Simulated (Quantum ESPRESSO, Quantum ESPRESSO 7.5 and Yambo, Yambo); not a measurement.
**A GW chain in Yambo: BaTe (Fm-3m)**

Aim: the G0W0 gap of BaTe (Fm-3m) on PBE with spin-orbit coupling, step by step.

Main program and level: Quantum ESPRESSO 7.5 and Yambo 5.3.0; PBE and many-body steps on it, plane waves.

The database entry behind the starting cell differs from later determinations by our own check (about 0.2 % short), so it need not match the best structure at ambient conditions.

### Step 1. The starting structure

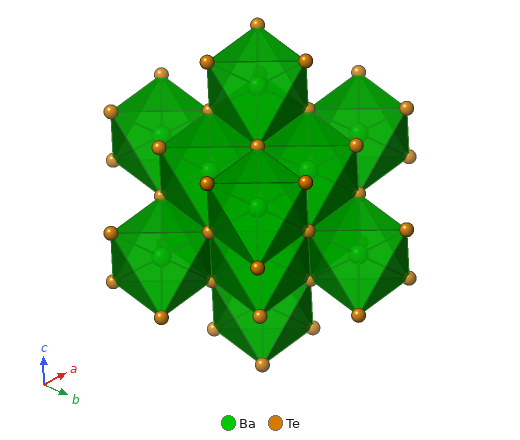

Start, viewed from a free direction; barium green, tellurium orange. This picture shows the conventional cell, with its axes. Some periodic images of atoms are drawn too.

The cell and positions come from the Crystallography Open Database and are kept as given unless a step says otherwise.

### Step 2. Ground state

This step: Quantum ESPRESSO 7.5; DFT, PBE with spin-orbit coupling, plane waves, norm-conserving pseudopotentials.

The ground-state density comes first.

Contents of pw.in:

```
&control
  calculation = 'scf'
  prefix = 'x'
  outdir = 'o'
  pseudo_dir = 'pseudo'
/
&system
  ibrav = 0
  nat = 2
  ntyp = 2
  ecutwfc = 68.0
  nbnd = 36
  force_symmorphic = .true.
  noncolin = .true.
  lspinorb = .true.
/
&electrons
  conv_thr = 1e-10
  electron_maxstep = 80
  mixing_beta = 0.5
/
ATOMIC_SPECIES
  Ba 137.33 Ba.upf
  Te 127.6 Te.upf
CELL_PARAMETERS angstrom
  -0.0000000000 3.4930000000 3.4930000000
  3.4930000000 -0.0000000000 3.4930000000
  3.4930000000 3.4930000000 -0.0000000000
ATOMIC_POSITIONS crystal
  Ba 0.0000000000 0.0000000000 0.0000000000
  Te 0.5000000000 0.5000000000 0.5000000000
K_POINTS automatic
  6 6 6 0 0 0
```

Run with:

```
$ OMP_NUM_THREADS=1 mpirun -n 4 pw.x -nk 4 -in pw.in > pw.out
```

The program printed:

```text
Program PWSCF v.7.5 starts

     This program is part of the open-source Quantum ESPRESSO suite
     for quantum simulation of materials; please cite
         "P. Giannozzi et al., J. Phys.:Condens. Matter 21 395502 (2009);
         "P. Giannozzi et al., J. Phys.:Condens. Matter 29 465901 (2017);
         "P. Giannozzi et al., J. Chem. Phys. 152 154105 (2020);
     in publications or presentations arising from this work. More details at
     Message from routine setup:
     using ibrav=0 with symmetry is DISCOURAGED, use correct ibrav instead

     G-vector sticks info

     bravais-lattice index     =            0
     lattice parameter (alat)  =       9.3350  a.u.
     unit-cell volume          =     575.2046 (a.u.)^3
     number of atoms/cell      =            2
     number of atomic types    =            2
     number of electrons       =        26.00
     number of Kohn-Sham states=           36
     kinetic-energy cutoff     =      68.0000  Ry
     charge density cutoff     =     272.0000  Ry
     scf convergence threshold =      1.0E-10
     mixing beta               =       0.5000
     number of iterations used =            8  plain     mixing
     Exchange-correlation= PBE
                           (   1   4   3   4   0   0   0)
     Non magnetic calculation with spin-orbit

     celldm(1)=   9.334960  celldm(2)=   0.000000  celldm(3)=   0.000000
     celldm(4)=   0.000000  celldm(5)=   0.000000  celldm(6)=   0.000000

     crystal axes: (cart. coord. in units of alat)
               a(1) = (  -0.000000   0.707107   0.707107 )
               a(2) = (   0.707107  -0.000000   0.707107 )
               a(3) = (   0.707107   0.707107  -0.000000 )

     reciprocal axes: (cart. coord. in units 2 pi/alat)
               b(1) = ( -0.707107  0.707107  0.707107 )
               b(2) = (  0.707107 -0.707107  0.707107 )
               b(3) = (  0.707107  0.707107 -0.707107 )
     Pseudo is Norm-conserving + core correction, Zval = 10.0
     Generated using ONCVPSP code by D. R. Hamann
     Using radial grid of 1958 points, 10 beta functions with:
     Pseudo is Norm-conserving + core correction, Zval = 16.0
     Generated using ONCVPSP code by D. R. Hamann
     Using radial grid of 1324 points, 10 beta functions with:
     Ba               10.00   137.33000     Ba( 1.00)
     Te               16.00   127.60000     Te( 1.00)

     48 Sym. Ops., with inversion, found

   Cartesian axes

     site n.     atom                  positions (alat units)
         1        Ba     tau(   1) = (   0.0000000   0.0000000   0.0000000  )
         2        Te     tau(   2) = (   0.7071068   0.7071068   0.7071068  )

     number of k points=    16
                       cart. coord. in units 2pi/alat
        k(    1) = (   0.0000000   0.0000000   0.0000000), wk =   0.0046296
        k(    2) = (   0.1178511   0.1178511  -0.1178511), wk =   0.0370370
        k(    3) = (   0.2357023   0.2357023  -0.2357023), wk =   0.0370370
        k(    4) = (  -0.3535534  -0.3535534   0.3535534), wk =   0.0185185
        k(    5) = (   0.2357023   0.0000000  -0.0000000), wk =   0.0277778
        k(    6) = (   0.3535534   0.1178511  -0.1178511), wk =   0.1111111
        k(    7) = (  -0.2357023  -0.4714045   0.4714045), wk =   0.1111111
        k(    8) = (  -0.1178511  -0.3535534   0.3535534), wk =   0.1111111
        k(    9) = (   0.0000000  -0.2357023   0.2357023), wk =   0.0555556
        k(   10) = (   0.4714045   0.0000000  -0.0000000), wk =   0.0277778
     [... 4 further rows ...]
        k(   15) = (  -0.1178511  -0.3535534   0.5892557), wk =   0.1111111
        k(   16) = (  -0.7071068   0.2357023   0.0000000), wk =   0.0555556

     Dense  grid:    43655 G-vectors     FFT dimensions: (  50,  50,  50)

     Initial potential from superposition of free atoms

     starting charge      25.9832, renormalised to      26.0000
     Starting wfcs are   28 randomized atomic wfcs +    8 random wfcs

     per-process dynamical memory:    83.5 Mb

     Self-consistent Calculation

     iteration #  1     ecut=    68.00 Ry     beta= 0.50

     Threshold (ethr) on eigenvalues was too large:
     Diagonalizing with lowered threshold

     total energy              =    -266.08826319 Ry
     estimated scf accuracy    <       0.03744192 Ry

     iteration #  2     ecut=    68.00 Ry     beta= 0.50

     total energy              =    -266.09379332 Ry
     estimated scf accuracy    <       0.00331891 Ry

     iteration #  3     ecut=    68.00 Ry     beta= 0.50

     total energy              =    -266.09435668 Ry
     estimated scf accuracy    <       0.00066401 Ry

     iteration #  4     ecut=    68.00 Ry     beta= 0.50

     total energy              =    -266.09441898 Ry
     estimated scf accuracy    <       0.00002992 Ry

     iteration #  5     ecut=    68.00 Ry     beta= 0.50

     total energy              =    -266.09442682 Ry
     estimated scf accuracy    <       0.00000370 Ry

     iteration #  6     ecut=    68.00 Ry     beta= 0.50

     total energy              =    -266.09442792 Ry
     estimated scf accuracy    <       0.00000021 Ry

     iteration #  7     ecut=    68.00 Ry     beta= 0.50

     total energy              =    -266.09442796 Ry
     estimated scf accuracy    <       0.00000001 Ry

     iteration #  8     ecut=    68.00 Ry     beta= 0.50

     total energy              =    -266.09442796 Ry
     estimated scf accuracy    <          2.4E-09 Ry

     iteration #  9     ecut=    68.00 Ry     beta= 0.50

     total energy              =    -266.09442796 Ry
     estimated scf accuracy    <          2.2E-10 Ry

     iteration # 10     ecut=    68.00 Ry     beta= 0.50

     End of self-consistent calculation

          k = 0.0000 0.0000 0.0000 (  5577 PWs)   bands (ev):

   -29.1660 -29.1660 -29.1660 -29.1660 -27.7031 -27.7031 -27.7031 -27.7031
   -27.6972 -27.6972 -20.3047 -20.3047  -6.8925  -6.8925  -4.8510  -4.8510
    -4.8510  -4.8510  -2.8817  -2.8817   6.0538   6.0538   6.9178   6.9178
     6.9178   6.9178   9.5764   9.5764   9.5764   9.5764   9.5993   9.5993
     9.6431   9.6431  10.2298  10.2298

          k = 0.1179 0.1179-0.1179 (  5468 PWs)   bands (ev):

   -29.1658 -29.1658 -29.1658 -29.1658 -27.7030 -27.7030 -27.7029 -27.7029
   -27.6969 -27.6969 -20.3013 -20.3013  -6.9185  -6.9185  -4.9652  -4.9652
    -4.8541  -4.8541  -2.6718  -2.6718   5.5815   5.5815   6.2530   6.2530
     6.5024   6.5024   9.6378   9.6378   9.9267   9.9267   9.9513   9.9513
    10.6648  10.6648  10.9714  10.9714

          k = 0.2357 0.2357-0.2357 (  5450 PWs)   bands (ev):

   -29.1658 -29.1658 -29.1658 -29.1658 -27.7030 -27.7030 -27.7029 -27.7029
   -27.6969 -27.6969 -20.2944 -20.2944  -6.9720  -6.9720  -5.1429  -5.1429
    -4.8604  -4.8604  -2.2886  -2.2886   4.7243   4.7243   5.5938   5.5938
     5.9320   5.9320  10.0628  10.0628  10.8043  10.8043  10.8117  10.8117
    12.0016  12.0016  12.5929  12.5929

          k =-0.3536-0.3536 0.3536 (  5444 PWs)   bands (ev):

     [... further k-points ...]

     highest occupied, lowest unoccupied level (ev):     6.9178    8.1804

!    total energy              =    -266.09442796 Ry
     estimated scf accuracy    <          2.3E-11 Ry

     The total energy is the sum of the following terms:
     one-electron contribution =    -123.23862203 Ry
     hartree contribution      =      69.85238399 Ry
     xc contribution           =     -62.65657389 Ry
     ewald contribution        =    -150.05161603 Ry

     convergence has been achieved in  10 iterations

     XML data file, charge density, pseudopotentials, collected wavefunctions

=------------------------------------------------------------------------------=
   JOB DONE.
=------------------------------------------------------------------------------=
```

Run time: 38 s. Hardware: 4 MPI ranks of Arm Neoverse V1, shared host; peak memory 0.63 GiB; 2.5 min of CPU time.

Numbers from this step:

```yaml
total_energy: -3620.3991 eV
gap: 1.263 eV
k_of_the_valence_top: 0, 0, 0
k_of_the_conduction_bottom: 0, -0.5, -0.5
least_direct_gap: 1.632 eV
```

The gap is indirect, with the least direct gap 0.37 eV higher.

### Step 3. Bands along the symmetry lines

Levels along a band path, at the cheap level, show where the edges lie and whether the meshes to come will hold them.

Contents of pw.in:

```
&control
  calculation = 'bands'
  prefix = 'x'
  outdir = 'o'
  pseudo_dir = 'pseudo'
/
&system
  ibrav = 0
  nat = 2
  ntyp = 2
  ecutwfc = 68.0
  nbnd = 38
  force_symmorphic = .true.
  noncolin = .true.
  lspinorb = .true.
/
&electrons
  conv_thr = 1e-9
  electron_maxstep = 80
  diago_full_acc = .true.
  diago_thr_init = 5e-6
/
ATOMIC_SPECIES
  Ba 137.33 Ba.upf
  Te 127.6 Te.upf
CELL_PARAMETERS angstrom
  -0.0000000000 3.4930000000 3.4930000000
  3.4930000000 -0.0000000000 3.4930000000
  3.4930000000 3.4930000000 -0.0000000000
ATOMIC_POSITIONS crystal
  Ba 0.0000000000 0.0000000000 0.0000000000
  Te 0.5000000000 0.5000000000 0.5000000000
K_POINTS crystal
  50
  0.00000000 0.00000000 0.00000000 1
  0.06250000 0.00000000 0.06250000 1
  0.12500000 0.00000000 0.12500000 1
  0.18750000 0.00000000 0.18750000 1
  0.25000000 0.00000000 0.25000000 1
  0.31250000 0.00000000 0.31250000 1
  0.37500000 0.00000000 0.37500000 1
  0.43750000 0.00000000 0.43750000 1
  0.50000000 0.00000000 0.50000000 1
  0.51562500 0.03125000 0.51562500 1
  0.53125000 0.06250000 0.53125000 1
  0.54687500 0.09375000 0.54687500 1
  0.56250000 0.12500000 0.56250000 1
  0.57812500 0.15625000 0.57812500 1
  0.59375000 0.18750000 0.59375000 1
  0.60937500 0.21875000 0.60937500 1
  0.62500000 0.25000000 0.62500000 1
  0.37500000 0.37500000 0.75000000 1
  0.32812500 0.32812500 0.65625000 1
  0.28125000 0.28125000 0.56250000 1
  0.23437500 0.23437500 0.46875000 1
  0.18750000 0.18750000 0.37500000 1
  0.14062500 0.14062500 0.28125000 1
  0.09375000 0.09375000 0.18750000 1
  0.04687500 0.04687500 0.09375000 1
  0.00000000 0.00000000 0.00000000 1
  0.06250000 0.06250000 0.06250000 1
  0.12500000 0.12500000 0.12500000 1
  0.18750000 0.18750000 0.18750000 1
  0.25000000 0.25000000 0.25000000 1
  0.31250000 0.31250000 0.31250000 1
  0.37500000 0.37500000 0.37500000 1
  0.43750000 0.43750000 0.43750000 1
  0.50000000 0.50000000 0.50000000 1
  0.50000000 0.46875000 0.53125000 1
  0.50000000 0.43750000 0.56250000 1
  0.50000000 0.40625000 0.59375000 1
  0.50000000 0.37500000 0.62500000 1
  0.50000000 0.34375000 0.65625000 1
  0.50000000 0.31250000 0.68750000 1
  0.50000000 0.28125000 0.71875000 1
  0.50000000 0.25000000 0.75000000 1
  0.50000000 0.21875000 0.71875000 1
  0.50000000 0.18750000 0.68750000 1
  0.50000000 0.15625000 0.65625000 1
  0.50000000 0.12500000 0.62500000 1
  0.50000000 0.09375000 0.59375000 1
  0.50000000 0.06250000 0.56250000 1
  0.50000000 0.03125000 0.53125000 1
  0.50000000 0.00000000 0.50000000 1
```

The program printed:

```text
[banner, memory and clock lines left out]
Program PWSCF v.7.5 starts

     Atomic positions and unit cell read from directory:
     o/x.save/

     Message from routine setup:
     using ibrav=0 with symmetry is DISCOURAGED, use correct ibrav instead

     G-vector sticks info

     bravais-lattice index     =            0
     lattice parameter (alat)  =       9.3350  a.u.
     unit-cell volume          =     575.2046 (a.u.)^3
     number of atoms/cell      =            2
     number of atomic types    =            2
     number of electrons       =        26.00
     number of Kohn-Sham states=           38
     kinetic-energy cutoff     =      68.0000  Ry
     charge density cutoff     =     272.0000  Ry
     Exchange-correlation= PBE
                           (   1   4   3   4   0   0   0)
     Non magnetic calculation with spin-orbit

     celldm(1)=   9.334960  celldm(2)=   0.000000  celldm(3)=   0.000000
     celldm(4)=   0.000000  celldm(5)=   0.000000  celldm(6)=   0.000000

     crystal axes: (cart. coord. in units of alat)
               a(1) = (  -0.000000   0.707107   0.707107 )
               a(2) = (   0.707107  -0.000000   0.707107 )
               a(3) = (   0.707107   0.707107  -0.000000 )

     reciprocal axes: (cart. coord. in units 2 pi/alat)
               b(1) = ( -0.707107  0.707107  0.707107 )
               b(2) = (  0.707107 -0.707107  0.707107 )
               b(3) = (  0.707107  0.707107 -0.707107 )
     Pseudo is Norm-conserving + core correction, Zval = 10.0
     Generated using ONCVPSP code by D. R. Hamann
     Using radial grid of 1958 points, 10 beta functions with:
     Pseudo is Norm-conserving + core correction, Zval = 16.0
     Generated using ONCVPSP code by D. R. Hamann
     Using radial grid of 1324 points, 10 beta functions with:
     Ba               10.00   137.33000     Ba( 1.00)
     Te               16.00   127.60000     Te( 1.00)

     48 Sym. Ops., with inversion, found

   Cartesian axes

     site n.     atom                  positions (alat units)
         1        Ba     tau(   1) = (   0.0000000   0.0000000   0.0000000  )
         2        Te     tau(   2) = (   0.7071068   0.7071068   0.7071068  )

     number of k points=    50
                       cart. coord. in units 2pi/alat
        k(    1) = (   0.0000000   0.0000000   0.0000000), wk =   0.0200000
        k(    2) = (   0.0000000   0.0883883   0.0000000), wk =   0.0200000
        k(    3) = (   0.0000000   0.1767767   0.0000000), wk =   0.0200000
[...]
[... 38 further rows ...]
        k(   49) = (   0.0441942   0.7071068   0.0000000), wk =   0.0200000
        k(   50) = (   0.0000000   0.7071068   0.0000000), wk =   0.0200000

     Dense  grid:    43655 G-vectors     FFT dimensions: (  50,  50,  50)

     The potential is recalculated from file :
     o/x.save/charge-density

     Starting wfcs are   28 randomized atomic wfcs +   10 random wfcs

     Band Structure Calculation

     End of band structure calculation

          k = 0.0000 0.0000 0.0000 (  5577 PWs)   bands (ev):

   -29.1660 -29.1660 -29.1660 -29.1660 -27.7031 -27.7031 -27.7031 -27.7031
   -27.6971 -27.6971 -20.3047 -20.3047  -6.8925  -6.8925  -4.8509  -4.8509
    -4.8509  -4.8509  -2.8817  -2.8817   6.0539   6.0539   6.9178   6.9178
[...]
9.6432   9.6432  10.2299  10.2299  10.2299  10.2299

          k = 0.0000 0.0884 0.0000 (  5477 PWs)   bands (ev):

[...]
9.7675   9.7675  10.2569  10.2569  10.5470  10.5470

          k = 0.0000 0.1768 0.0000 (  5465 PWs)   bands (ev):

[...]
10.1335  10.1335  10.3378  10.3378  11.4797  11.4797

          k =-0.0000 0.2652 0.0000 (  5425 PWs)   bands (ev):

[...]
k = 0.0000 0.4419-0.0000 (  5453 PWs)   bands (ev):

[...]
k =-0.0000 0.5303 0.0000 (  5466 PWs)   bands (ev):

[...]
k = 0.0000 0.6187-0.0000 (  5446 PWs)   bands (ev):

[...]
k = 0.4640 0.4640-0.0000 (  5446 PWs)   bands (ev):

[...]
k = 0.3315 0.3315-0.0000 (  5434 PWs)   bands (ev):

[...]
k = 0.3094 0.7071-0.0000 (  5458 PWs)   bands (ev):

[...]
k = 0.2210 0.7071-0.0000 (  5450 PWs)   bands (ev):

[...]
k = 0.1768 0.7071-0.0000 (  5452 PWs)   bands (ev):

[...]
k = 0.0442 0.7071 0.0000 (  5446 PWs)   bands (ev):

[...]
12.2400  12.2400  12.4197  12.4197  12.4739  12.4739

          k = 0.0000 0.7071 0.0000 (  5434 PWs)   bands (ev):

[...]
-4.9496  -4.9496  -2.6748  -2.6748   5.4400   5.4400   6.0340   6.0340
     6.5487   6.5487   8.1804   8.1804  11.1230  11.1230  11.3445  11.3445
    12.2563  12.2563  12.4540  12.4540  12.4871  12.4871

     XML data file, pseudopotentials, collected wavefunctions
```

It took 33 s on 4 MPI ranks; peak memory 0.42 GiB; 2.2 min of CPU time.

Numbers from this step:

```
gap                        : 1.263 eV
k of the valence top       : 0, 0, 0
k of the conduction bottom : 0.5, 0, 0.5
least direct gap           : 1.632 eV
```

The gap is 1.263 eV, as in the run before at this level.

The electronic bands at the labelled points (eV, zero at the top of the highest filled band):

| point | band 23 | band 24 | band 25 | band 26 | band 27 | band 28 | band 29 | band 30 |
| --- | --- | --- | --- | --- | --- | --- | --- | --- |
| Γ | 0.00 | 0.00 | 0.00 | 0.00 | 2.66 | 2.66 | 2.66 | 2.66 |
| X | -0.88 | -0.88 | -0.37 | -0.37 | 1.26 | 1.26 | 4.21 | 4.21 |
| U | -1.27 | -1.27 | -0.94 | -0.94 | 2.32 | 2.32 | 4.75 | 4.75 |
| jump to K | -1.27 | -1.27 | -0.94 | -0.94 | 2.32 | 2.32 | 4.75 | 4.75 |
| Γ | 0.00 | 0.00 | 0.00 | 0.00 | 2.66 | 2.66 | 2.66 | 2.66 |
| L | -1.55 | -1.55 | -1.21 | -1.21 | 3.92 | 3.92 | 4.49 | 4.49 |
| W | -1.15 | -1.15 | -1.10 | -1.10 | 3.20 | 3.20 | 3.32 | 3.32 |
| X | -0.88 | -0.88 | -0.37 | -0.37 | 1.26 | 1.26 | 4.21 | 4.21 |

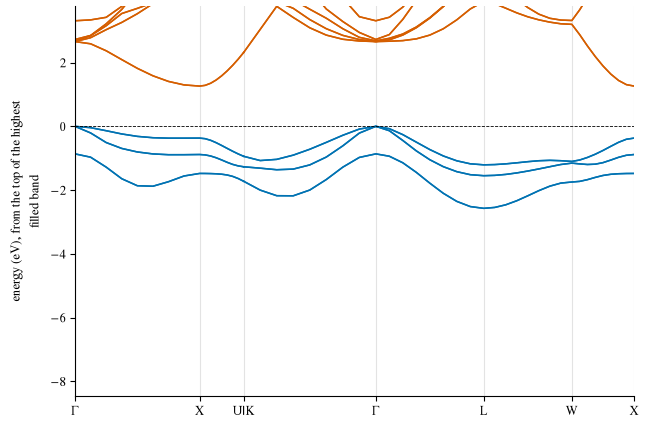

Electronic bands along the path; lines of filled and empty bands in two colours.

[end of part 1 of 3]

[Paths, hosts, dates, memory and timing lines, banners, echoed tables and standing remarks are left out of the program output.]

[Logs are printed without paths, hosts, clocks, repeated set-up lines and the standing remarks that a program may print on its own settings, such as how far it seeks lower states.]

[Runs of the session that timed out or met a known fault of the program may be left out.]

[Hosts, paths, dates, database ids (printed as entryN), source tags and the programs' standing remarks are cut or masked in the printed files.]
